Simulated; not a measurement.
# C4H4O2: single points with varied inputs

How do the results and run time of C4H4O2 respond when the settings are drawn wide?

Method: the settings change from run to run; program: unnamed code, Gaussian basis.

**1. The geometry**

The structure was relaxed beforehand with PBE0-D4 in a triple-zeta def2 set.

10 atoms, charge 0, spin multiplicity 1.

Atoms are counted from 1 here; the program's logs count them from 0.

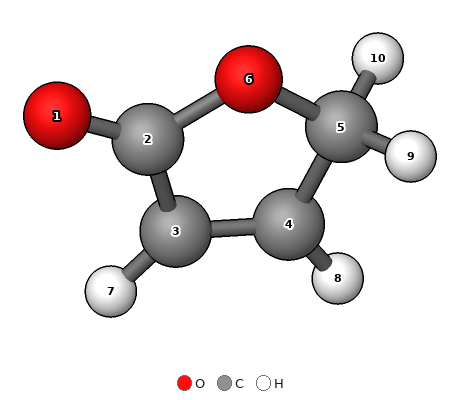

The geometry (oxygen red, carbon grey, hydrogen white); atoms are numbered from 1 in the order of the file.

**2. RPBE/aug-pcseg-2**

Set apart from the defaults: density fitting with cc-pVTZ-jkfit, high accuracy.

Input file in.yaml:

```yaml
crystal:
  periodic: [false, false, false]
  atoms:
    - {symbol: O, position_ang: [-2.240884, -1.168626, 0.430557]}
    - {symbol: C, position_ang: [-1.209888, -0.601392, 0.231574]}
    - {symbol: C, position_ang: [0.145062, -1.143932, 0.010194]}
    - {symbol: C, position_ang: [0.981054, -0.129336, -0.168462]}
    - {symbol: C, position_ang: [0.218045, 1.145230, -0.074104]}
    - {symbol: O, position_ang: [-1.119573, 0.760721, 0.173110]}
    - {symbol: H, position_ang: [0.350299, -2.203329, 0.007154]}
    - {symbol: H, position_ang: [2.045956, -0.171293, -0.354411]}
    - {symbol: H, position_ang: [0.568415, 1.783234, 0.744862]}
    - {symbol: H, position_ang: [0.261515, 1.728723, -1.000473]}
basis:
  gaussian: {orbitals: aug-pcseg-2, fitting: {mean_field: cc-pVTZ-jkfit}}
hamiltonian: {xc: {name: RPBE}}
accuracy: high
```

The run is started by

```console
dft run in.yaml --threads 4 --pin off --events-out ev --progress --plain --max-ram 10444MiB
```

The program printed:

```text
Functional definition: RPBE
  name "RPBE"
  cite "Hammer, Hansen & Nørskov, Phys. Rev. B 59, 7413 (1999) doi:10.1103/PhysRevB.59.7413"
  cite "Perdew, Burke & Ernzerhof, Phys. Rev. Lett. 77, 3865 (1996) doi:10.1103/PhysRevLett.77.3865"
  parameter kappa = 0.804
  parameter beta = 0.06672455060314922
  exchange = rpbe_x(kappa = kappa, mu = beta*pi^2/3)
  correlation = pbe_c(beta = beta)
594 factors; integrals over basis functions are off by at most 7.9e-1 eV
mean field evaluation 1: about -8298.8053 eV, gradient 7.3e1 eV
mean field evaluation 2: about -8281.3502 eV, gradient 1.1e2 eV
mean field evaluation 4: about -8309.7064 eV, gradient 1.7e1 eV
mean field evaluation 8: about -8310.2679 eV, gradient 3.5e-1 eV
mean field evaluation 16: about -8310.2681 eV, gradient 8.7e-5 eV
mean field -8310.26811009 eV, -305.3967201438 hartree, gradient 8.2e-8 eV, S^2 0.000000; 0 other end points of the search recorded, 0 dependent functions left out
reference -8310.26811811 eV, -305.3967204384 hartree; 22, 22 occupied and 346, 346 virtual orbitals, 594 factors
Total energy: -8310.26811811 eV, -305.3967204384 hartree
```

Wall time 7 s (4 threads of Arm Neoverse V1, shared host); peak memory 0.54 GiB.

**3. wB97X/def2-mTZVP**

Options: charge +1, multiplicity 2.

in.yaml, as its differences from that of step 2:

```diff
@@ -14,4 +14,6 @@
 basis:
-  gaussian: {orbitals: aug-pcseg-2, fitting: {mean_field: cc-pVTZ-jkfit}}
-hamiltonian: {xc: {name: RPBE}}
-accuracy: high
+  gaussian: {orbitals: def2-mTZVP}
+total_charge: 1
+magnetization: {spin_polarized: true, initial_magnetization: 1}
+hamiltonian: {xc: {name: wB97X}}
+output: {forces: true}
```

Launched as before.

The program printed:

```text
Functional definition: wB97X
  name "wB97X"
  cite "Chai & Head-Gordon, J. Chem. Phys. 128, 084106 (2008) doi:10.1063/1.2834918"
  cite "Becke, J. Chem. Phys. 107, 8554 (1997) doi:10.1063/1.475007"
  parameter omega = 0.3/bohr
  parameter cx = 0.157706
  parameter cx1 = 0.726479
  parameter cx2 = 1.04760
  parameter cx3 = -5.70635
  parameter cx4 = 13.2794
  parameter css1 = -4.33879
  parameter css2 = 18.2308
  parameter css3 = -31.7430
  parameter css4 = 17.2901
  parameter cos1 = 2.37031
  parameter cos2 = -11.3995
  parameter cos3 = 6.58405
  parameter cos4 = -3.78132
  # The coefficients of nought are those of the uniform gas.
  exchange = spin_sum(e_x_unif_sr(omega)*poly(b97_u_x, 1 - cx, cx1, cx2, cx3, cx4)) + cx*exact_x_sr(omega)
      + exact_x_lr(omega)
  correlation = spin_sum(e_c_pw_same_spin*poly(b97_u_same, 1, css1, css2, css3, css4))
      + integral(e_c_pw_opposite_spin*poly(b97_u_opposite, 1, cos1, cos2, cos3, cos4))
1216 factors; their error is unknown
337 factors; integrals over basis functions are off by at most 1.5e-5 eV
mean field evaluation 1: about -8288.4459 eV, gradient 4.8e1 eV
mean field evaluation 2: about -8286.7748 eV, gradient 5.6e1 eV
mean field evaluation 4: about -8296.6614 eV, gradient 2.5e0 eV
mean field evaluation 8: about -8296.7326 eV, gradient 2.3e-1 eV
mean field evaluation 16: about -8296.7192 eV, gradient 3.3e-2 eV
mean field evaluation 32: about -8296.7194 eV, gradient 1.9e-4 eV
mean field -8296.93170188 eV, -304.9066161818 hartree, gradient 1.5e-5 eV, S^2 0.757297; 2 other end points of the search recorded, 0 dependent functions left out
the calculation of the forces begins
reference -8296.93167432 eV, -304.9066151689 hartree; 22, 21 occupied and 114, 115 virtual orbitals, 1216 factors
Total energy: -8296.93167432 eV, -304.9066151689 hartree
Atom 0 at    -2.240884    -1.168626     0.430557 Å, force    -3.044349    -1.780556     0.591048 eV/Å
Atom 1 at    -1.209888    -0.601392     0.231574 Å, force     4.723899     4.685168    -0.977706 eV/Å
Atom 2 at     0.145062    -1.143932     0.010194 Å, force    -0.362026    -1.446386     0.109163 eV/Å
Atom 3 at     0.981054    -0.129336    -0.168462 Å, force    -0.614784     0.944171     0.078354 eV/Å
Atom 4 at     0.218045     1.145230    -0.074104 Å, force     1.405482     0.153143    -0.251683 eV/Å
Atom 5 at    -1.119573     0.760721     0.173110 Å, force    -1.715472    -2.184622     0.370159 eV/Å
Atom 6 at     0.350299    -2.203329     0.007154 Å, force    -0.073707    -0.039789     0.014259 eV/Å
Atom 7 at     2.045956    -0.171293    -0.354411 Å, force     0.007863    -0.161740     0.003673 eV/Å
Atom 8 at     0.568415     1.783234     0.744862 Å, force    -0.168548    -0.085578     0.002384 eV/Å
Atom 9 at     0.261515     1.728723    -1.000473 Å, force    -0.158357    -0.083810     0.060350 eV/Å
Dipole moment:     0.550766    -0.022319    -0.096144 e Å
```

Wall time 22 s (4 threads of Arm Neoverse V1, shared host); peak memory 0.69 GiB.

Largest force 6.725 eV/Å, ⟨S²⟩ 0.757.

**4. BCCD(T)/STO-3G**

Set apart from the defaults: charge +1, multiplicity 2, restricted open-shell orbitals, 4 DIIS vectors.

in.yaml, as its differences from that of step 3:

```diff
@@ -14,6 +14,6 @@
 basis:
-  gaussian: {orbitals: def2-mTZVP}
+  gaussian: {orbitals: STO-3G}
 total_charge: 1
-magnetization: {spin_polarized: true, initial_magnetization: 1}
-hamiltonian: {xc: {name: wB97X}}
-output: {forces: true}
+magnetization: {spin_polarized: false, initial_magnetization: 1}
+hamiltonian: {xc: {name: HF}}
+correlation: {method: bccd_t, diis_vectors: 4}
```

The command is unchanged.

The program printed:

```text
Functional definition: HF
  name "HF"
  cite "Fock, Z. Phys. 61, 126 (1930) doi:10.1007/BF01340294"
  parent pbe
  exchange = exact_x
  correlation = 0
488 factors; integrals over basis functions are off by at most 5.7e-5 eV
mean field evaluation 1: about -8137.0985 eV, gradient 4.4e1 eV
mean field evaluation 2: about -8137.3711 eV, gradient 4.4e1 eV
mean field evaluation 4: about -8142.9866 eV, gradient 1.9e1 eV
mean field evaluation 8: about -8144.4604 eV, gradient 7.4e-1 eV
mean field evaluation 16: about -8144.4584 eV, gradient 1.0e-1 eV
mean field evaluation 32: about -8146.3069 eV, gradient 7.3e-4 eV
mean field evaluation 64: about -8144.4582 eV, gradient 5.2e-2 eV
mean field evaluation 96: about -8144.4588 eV, gradient 4.9e-2 eV
mean field evaluation 128: about -8144.4735 eV, gradient 4.0e-1 eV
mean field evaluation 160: about -8145.1420 eV, gradient 6.6e-2 eV
mean field evaluation 192: about -8127.1902 eV, gradient 4.7e1 eV
mean field evaluation 224: about -8139.2862 eV, gradient 1.1e0 eV
mean field evaluation 256: about -8138.2378 eV, gradient 4.5e-3 eV
mean field -8146.30692174 eV, -299.3712576089 hartree, gradient 1.7e-6 eV, S^2 0.750000; 5 other end points of the search recorded, 0 dependent functions left out
mean field evaluation 288: about -8146.2023 eV, gradient 5.5e-1 eV
mean field evaluation 320: about -8145.7687 eV, gradient 3.8e0 eV
mean field evaluation 352: about -8140.0085 eV, gradient 2.3e1 eV
determinant -8146.30692174 eV, -299.3712576089 hartree, with singles and doubles -8156.09275350 eV, -299.7308802929 hartree
determinant -8145.14199679 eV, -299.3284474067 hartree, with singles and doubles -8155.74476374 eV, -299.7180919052 hartree
determinant -8146.30692174 eV, -299.3712576089 hartree, with singles and doubles -8156.10782900 eV, -299.7314343075 hartree
determinant -8145.14199679 eV, -299.3284474067 hartree, with singles and doubles -8155.77118422 eV, -299.7190628398 hartree
mean field evaluation 384: about -8146.3069 eV, gradient 3.1e-6 eV
6 core orbitals not correlated: weight in the atoms' cores, before any rotation towards them, 1.000 or more for the frozen orbitals, at most 0.000 for the correlated occupied ones
reference -8146.30692174 eV, -299.3712576089 hartree; 16, 15 occupied and 12, 13 virtual orbitals, 488 factors
second order -7.92376349 eV of doubles, -0.03503385 eV of singles
cycle   1  -9.74277511 eV  change    5.8e-2 eV  update   3.0e-2
cycle   2  -9.74529788 eV  change   -2.5e-3 eV  update   7.0e-3
cycle   3  -9.74239625 eV  change    2.9e-3 eV  update   3.9e-3
cycle   4  -9.73939645 eV  change    3.0e-3 eV  update   2.1e-3
cycle   5  -9.74072292 eV  change   -1.3e-3 eV  update   1.1e-3
cycle   6  -9.74084146 eV  change   -1.2e-4 eV  update   6.3e-4
cycle   7  -9.74098803 eV  change   -1.5e-4 eV  update   3.4e-4
cycle   8  -9.74092975 eV  change    5.8e-5 eV  update   2.0e-4
cycle   9  -9.74086785 eV  change    6.2e-5 eV  update   1.2e-4
cycle  10  -9.74086552 eV  change    2.3e-6 eV  update   7.2e-5
cycle  11  -9.74081975 eV  change    4.6e-5 eV  update   4.7e-5
cycle  12  -9.74083730 eV  change   -1.8e-5 eV  update   2.6e-5
perturbative correction -0.38445099 eV, -0.0141283131 hartree
Total energy: -8156.43221003 eV, -299.7433550903 hartree
```

Wall time 2.9 s (4 threads of Arm Neoverse V1, shared host).

**5. B97M-V/6-31G**

This run has unrestricted orbitals.

in.yaml, as its differences from that of step 4:

```diff
@@ -14,6 +14,5 @@
 basis:
-  gaussian: {orbitals: STO-3G}
-total_charge: 1
-magnetization: {spin_polarized: false, initial_magnetization: 1}
-hamiltonian: {xc: {name: HF}}
-correlation: {method: bccd_t, diis_vectors: 4}
+  gaussian: {orbitals: 6-31G}
+magnetization: {spin_polarized: true, initial_magnetization: 0}
+hamiltonian: {xc: {name: B97M-V}}
+output: {forces: true}
```

The command is unchanged.

The program printed:

```text
Functional definition: B97M-V
  name "B97M-V"
  cite "Mardirossian & Head-Gordon, J. Chem. Phys. 142, 074111 (2015) doi:10.1063/1.4907719"
  cite "Becke, J. Chem. Phys. 107, 8554 (1997) doi:10.1063/1.475007"
  cite "Vydrov & Van Voorhis, J. Chem. Phys. 133, 244103 (2010) doi:10.1063/1.3521275"
  # Of w^i u^j: cxij and so on, Table III.
  parameter cx00 = 1.000
  parameter cx01 = 1.308
  parameter cx02 = 1.901
  parameter cx10 = 0.416
  parameter cx11 = 3.070
  parameter css00 = 1.000
  parameter css02 = -1.855
  parameter css10 = -5.668
  parameter css32 = -20.497
  parameter css42 = -20.364
  parameter cos00 = 1.000
  parameter cos01 = 1.573
  parameter cos03 = -6.298
  parameter cos10 = 2.535
  parameter cos32 = -6.427
  parameter b = 6.0
  parameter c = 0.01
  gx(w, u) = cx00 + cx01*u + cx02*u^2 + (cx10 + cx11*u)*w
  gss(w, u) = css00 + css02*u^2 + css10*w + (css32*w^3 + css42*w^4)*u^2
  gos(w, u) = cos00 + cos01*u + cos03*u^3 + cos10*w + cos32*w^3*u^2
  exchange = spin_sum(e_x_unif_s*gx(b97_w, b97_u_x))
  correlation = spin_sum(e_c_pw_mod_same_spin*gss(b97_w, b97_u_same))
      + integral(e_c_pw_mod_opposite_spin*gos(b97_w_opposite, b97_u_opposite)) + vv10(b, c)
786 factors; integrals over basis functions are off by at most 2.3e-4 eV
mean field evaluation 1: about -8296.9942 eV, gradient 3.8e1 eV
mean field evaluation 2: about -8284.8978 eV, gradient 6.6e1 eV
mean field evaluation 4: about -8302.7001 eV, gradient 4.2e0 eV
mean field evaluation 8: about -8302.7512 eV, gradient 4.0e-1 eV
mean field evaluation 16: about -8302.7520 eV, gradient 6.1e-5 eV
mean field -8302.75199676 eV, -305.1205080736 hartree, gradient 6.1e-5 eV, S^2 0.000000; 0 other end points of the search recorded, 0 dependent functions left out
the calculation of the forces begins
reference -8302.75202850 eV, -305.1205092400 hartree; 22, 22 occupied and 40, 40 virtual orbitals, 786 factors
Total energy: -8302.75202850 eV, -305.1205092400 hartree
Atom 0 at    -2.240884    -1.168626     0.430557 Å, force    -2.481366    -1.363198     0.479129 eV/Å
Atom 1 at    -1.209888    -0.601392     0.231574 Å, force     2.006532    -0.489629    -0.338329 eV/Å
Atom 2 at     0.145062    -1.143932     0.010194 Å, force    -0.345561    -0.673264     0.082146 eV/Å
Atom 3 at     0.981054    -0.129336    -0.168462 Å, force     0.750412     0.195754    -0.138277 eV/Å
Atom 4 at     0.218045     1.145230    -0.074104 Å, force     1.357319     0.922644    -0.267314 eV/Å
Atom 5 at    -1.119573     0.760721     0.173110 Å, force    -1.019118     1.201520     0.141888 eV/Å
Atom 6 at     0.350299    -2.203329     0.007154 Å, force    -0.042849     0.165281     0.002446 eV/Å
Atom 7 at     2.045956    -0.171293    -0.354411 Å, force    -0.140261     0.041126     0.023346 eV/Å
Atom 8 at     0.568415     1.783234     0.744862 Å, force    -0.057705    -0.002778    -0.078640 eV/Å
Atom 9 at     0.261515     1.728723    -1.000473 Å, force    -0.027403     0.002543     0.093605 eV/Å
Dipole moment:     1.052058     0.230984    -0.192208 e Å
```

It took 4.6 s on 4 threads of Arm Neoverse V1, shared host.

Largest force 2.871 eV/Å, dipole 5.26 D, ⟨S²⟩ 0.000.

**6. r2SCAN/aug-cc-pVTZ**

This run has atoms shaken by 0.03 Å, a point charge of -1.00 e beside it, high accuracy.

Input file in.yaml:

```yaml
crystal:
  periodic: [false, false, false]
  atoms:
    - {symbol: O, position_ang: [-2.257152, -1.187205, 0.455965]}
    - {symbol: C, position_ang: [-1.206103, -0.612048, 0.269525]}
    - {symbol: C, position_ang: [0.150365, -1.158147, 0.006858]}
    - {symbol: C, position_ang: [0.947661, -0.039738, -0.160048]}
    - {symbol: C, position_ang: [0.207228, 1.097232, -0.033125]}
    - {symbol: O, position_ang: [-1.143471, 0.758963, 0.139188]}
    - {symbol: H, position_ang: [0.325100, -2.197310, -0.016814]}
    - {symbol: H, position_ang: [1.999155, -0.155607, -0.386980]}
    - {symbol: H, position_ang: [0.563528, 1.821343, 0.739218]}
    - {symbol: H, position_ang: [0.225192, 1.734171, -0.992678]}
basis:
  gaussian: {orbitals: aug-cc-pVTZ, point_charges: [{charge: -1.00, position_ang: [5.267, -0.009, 0.298]}]}
hamiltonian: {xc: {name: r2SCAN}}
accuracy: high
output: {forces: true}
```

Launched as before.

The program printed:

```text
Functional definition: r2SCAN
  name "r2SCAN"
  cite "Furness, Kaplan, Ning, Perdew & Sun, J. Phys. Chem. Lett. 11, 8208 (2020) doi:10.1021/acs.jpclett.0c02405"
  cite "Furness, Kaplan, Ning, Perdew & Sun, J. Phys. Chem. Lett. 11, 9248 (2020) doi:10.1021/acs.jpclett.0c03077"
  parent r2scan
  parameter k0 = 0.174
  parameter k1 = 0.065
  parameter a1 = 4.9479
  exchange = r2scan_x(k0 = k0, k1 = k1, a1 = a1)
  correlation = r2scan_c
5538 factors; integrals over basis functions are off by at most 3.1e-9 eV
mean field evaluation 1: about -8295.0736 eV, gradient 7.2e1 eV
mean field evaluation 2: about -8283.7145 eV, gradient 1.0e2 eV
mean field evaluation 4: about -8305.4105 eV, gradient 8.6e0 eV
mean field evaluation 8: about -8305.5574 eV, gradient 2.9e-1 eV
mean field evaluation 16: about -8305.5707 eV, gradient 3.5e-4 eV
mean field -8305.57066443 eV, -305.2240921998 hartree, gradient 1.8e-8 eV, S^2 0.000000; 0 other end points of the search recorded, 0 dependent functions left out
the calculation of the forces begins
reference -8305.57066626 eV, -305.2240922672 hartree; 22, 22 occupied and 346, 346 virtual orbitals, 5538 factors
Total energy: -8305.57066626 eV, -305.2240922672 hartree
Atom 0 at    -2.257152    -1.187205     0.455965 Å, force     0.320193     0.290774     0.121652 eV/Å
Atom 1 at    -1.206103    -0.612048     0.269525 Å, force    -0.305901    -1.017501    -0.616847 eV/Å
Atom 2 at     0.150365    -1.158147     0.006858 Å, force    -0.353637     3.421913     0.234657 eV/Å
Atom 3 at     0.947661    -0.039738    -0.160048 Å, force     1.678382    -6.456203    -0.211507 eV/Å
Atom 4 at     0.207228     1.097232    -0.033125 Å, force    -1.336687     5.519876    -1.311417 eV/Å
Atom 5 at    -1.143471     0.758963     0.139188 Å, force    -0.488068    -0.361251     0.896632 eV/Å
Atom 6 at     0.325100    -2.197310    -0.016814 Å, force     0.499713    -0.780281    -0.051159 eV/Å
Atom 7 at     1.999155    -0.155607    -0.386980 Å, force     0.261148     0.594059     0.146321 eV/Å
Atom 8 at     0.563528     1.821343     0.739218 Å, force    -0.288726    -0.537238    -0.154041 eV/Å
Atom 9 at     0.225192     1.734171    -0.992678 Å, force     0.241691    -0.687250     0.999498 eV/Å
Dipole moment:     1.324397     0.352215    -0.189145 e Å
```

It took 54 s on 4 threads of Arm Neoverse V1, shared host; peak memory 4.6 GiB.

Largest force 6.674 eV/Å, dipole 6.64 D.

**7. revPBE/def2-SVP**

This run has multiplicity 3, D3(BJ) dispersion.

Input file in.yaml:

```yaml
crystal:
  periodic: [false, false, false]
  atoms:
    - {symbol: O, position_ang: [-2.240884, -1.168626, 0.430557]}
    - {symbol: C, position_ang: [-1.209888, -0.601392, 0.231574]}
    - {symbol: C, position_ang: [0.145062, -1.143932, 0.010194]}
    - {symbol: C, position_ang: [0.981054, -0.129336, -0.168462]}
    - {symbol: C, position_ang: [0.218045, 1.145230, -0.074104]}
    - {symbol: O, position_ang: [-1.119573, 0.760721, 0.173110]}
    - {symbol: H, position_ang: [0.350299, -2.203329, 0.007154]}
    - {symbol: H, position_ang: [2.045956, -0.171293, -0.354411]}
    - {symbol: H, position_ang: [0.568415, 1.783234, 0.744862]}
    - {symbol: H, position_ang: [0.261515, 1.728723, -1.000473]}
basis:
  gaussian: {orbitals: def2-SVP}
magnetization: {spin_polarized: true, initial_magnetization: 2}
hamiltonian: {xc: {name: revPBE}, dispersion: d3bj}
```

Same command.

The program printed:

```text
Functional definition: revPBE
  name "revPBE"
  cite "Zhang & Yang, Phys. Rev. Lett. 80, 890 (1998) doi:10.1103/PhysRevLett.80.890"
  cite "Perdew, Burke & Ernzerhof, Phys. Rev. Lett. 77, 3865 (1996) doi:10.1103/PhysRevLett.77.3865"
  parameter kappa = 1.245
  parameter beta = 0.06672455060314922
  exchange = pbe_x(kappa = kappa, mu = beta*pi^2/3)
  correlation = pbe_c(beta = beta)
1150 factors; their error is unknown
mean field evaluation 1: about -8283.1443 eV, gradient 4.5e1 eV
mean field evaluation 2: about -8256.2239 eV, gradient 8.5e1 eV
mean field evaluation 4: about -8287.9918 eV, gradient 3.4e1 eV
mean field evaluation 8: about -8291.7816 eV, gradient 2.0e1 eV
mean field evaluation 16: about -8294.1080 eV, gradient 4.9e0 eV
mean field evaluation 32: about -8292.6067 eV, gradient 1.6e1 eV
mean field -8294.19453609 eV, -304.8060271945 hartree, gradient 2.1e-6 eV, S^2 2.006548; 6 other end points of the search recorded, 0 dependent functions left out
reference -8294.19456955 eV, -304.8060284238 hartree; 23, 21 occupied and 81, 83 virtual orbitals, 1150 factors
Total energy: -8294.74292945 eV, -304.8261802785 hartree
```

Run time: 4.3 s. Hardware: 4 threads of Arm Neoverse V1, shared host.

⟨S²⟩ 2.007.

**8. wB97M-V/ANO-RCC-VTZP**

in.yaml, as its differences from that of step 7:

```diff
@@ -14,4 +14,3 @@
 basis:
-  gaussian: {orbitals: def2-SVP}
-magnetization: {spin_polarized: true, initial_magnetization: 2}
-hamiltonian: {xc: {name: revPBE}, dispersion: d3bj}
+  gaussian: {orbitals: ANO-RCC-VTZP}
+hamiltonian: {xc: {name: wB97M-V}}
```

The command is unchanged.

The program printed:

```text
Functional definition: wB97M-V
  name "wB97M-V"
  cite "Mardirossian & Head-Gordon, J. Chem. Phys. 144, 214110 (2016) doi:10.1063/1.4952647"
  cite "Becke, J. Chem. Phys. 107, 8554 (1997) doi:10.1063/1.475007"
  cite "Vydrov & Van Voorhis, J. Chem. Phys. 133, 244103 (2010) doi:10.1063/1.3521275"
  # Of w^i u^j: cxij and so on, Table III.
  parameter omega = 0.3/bohr
  parameter cx = 0.15
  parameter cx01 = 1.007
  parameter cx10 = 0.259
  parameter css00 = 0.443
  parameter css04 = -1.437
  parameter css10 = -4.535
  parameter css20 = -3.390
  parameter css43 = 4.278
  parameter cos00 = 1.000
  parameter cos10 = 1.358
  parameter cos20 = 2.924
  parameter cos21 = -8.812
  parameter cos60 = -1.390
  parameter cos61 = 9.142
  parameter b = 6.0
  parameter c = 0.01
  gx(w, u) = 1 - cx + cx01*u + cx10*w
  gss(w, u) = css00 + css04*u^4 + css10*w + css20*w^2 + css43*w^4*u^3
  gos(w, u) = cos00 + cos10*w + (cos20 + cos21*u)*w^2 + (cos60 + cos61*u)*w^6
  exchange = spin_sum(e_x_unif_sr(omega)*gx(b97_w, b97_u_x)) + cx*exact_x_sr(omega) + exact_x_lr(omega)
  correlation = spin_sum(e_c_pw_mod_same_spin*gss(b97_w, b97_u_same))
      + integral(e_c_pw_mod_opposite_spin*gos(b97_w_opposite, b97_u_opposite)) + vv10(b, c)
1488 factors; their error is unknown
394 factors; integrals over basis functions are off by at most 1.0e-5 eV
mean field evaluation 1: about -8306.8927 eV, gradient 5.4e1 eV
mean field evaluation 2: about -8307.2153 eV, gradient 5.6e1 eV
mean field evaluation 4: about -8312.0799 eV, gradient 3.0e0 eV
mean field evaluation 8: about -8312.1103 eV, gradient 7.7e-2 eV
mean field evaluation 16: about -8312.0827 eV, gradient 1.7e-4 eV
mean field -8312.08273567 eV, -305.4634064039 hartree, gradient 4.1e-5 eV, S^2 0.000000; 0 other end points of the search recorded, 0 dependent functions left out
reference -8312.08281424 eV, -305.4634092911 hartree; 22, 22 occupied and 214, 214 virtual orbitals, 1488 factors
Total energy: -8312.08281424 eV, -305.4634092911 hartree
Relativity: scalar
```

Wall time 13 s (4 threads of Arm Neoverse V1, shared host); peak memory 0.78 GiB.

(Part 1 of 2 ends here.)
